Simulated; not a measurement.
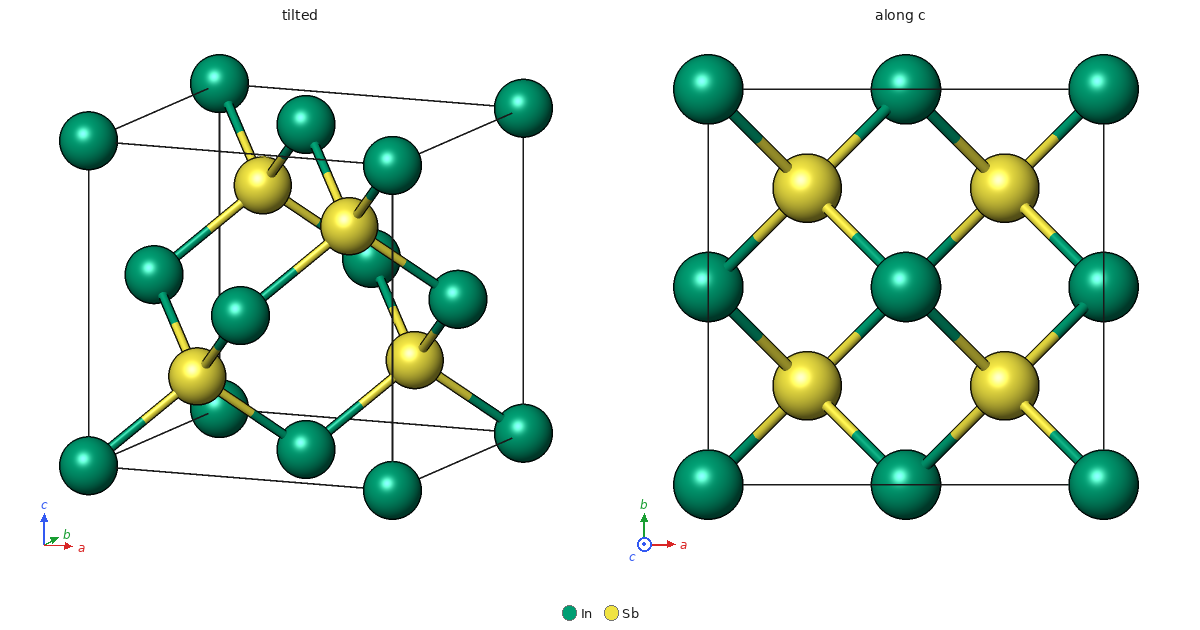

A ball-and-stick rendering, viewed slightly off an axis and along the c axis. One conventional unit cell is framed, with atoms on its boundary repeated. Cell: a = 6.584 Å, b = 6.584 Å, c = 6.584 Å, α = 90.00°, β = 90.00°, γ = 90.00°.

What can be read from this drawing?

- Chemical formula InSb.
- Its lattice is face-centred cubic, its space group F-43m (No. 216).
- In terms of structure types, this is zinc blende (sphalerite type).
- In the cell are 4 In, 4 Sb, which makes 4 formula units.
- Each In atom has four Sb in a tetrahedral arrangement at about 2.9 Å around it. Each Sb atom is coordinated by four In in a tetrahedral arrangement at about 2.9 Å.
- The bonds build a three-dimensional framework.

Source of the structure: a structure as deposited in the Crystallography Open Database. Earlier steps of the study may have refined or changed the cell and positions. The program was used for an electronic-structure calculation on it.

Time and hardware: a run of the PBE single point with spin-orbit coupling behind this (2 atoms in its input) needed 14 s on 8 threads of Intel Xeon 6975P-C (Granite Rapids), with a peak memory of 1.2 GiB. The host was shared, so the time is rough. The program was a development build.
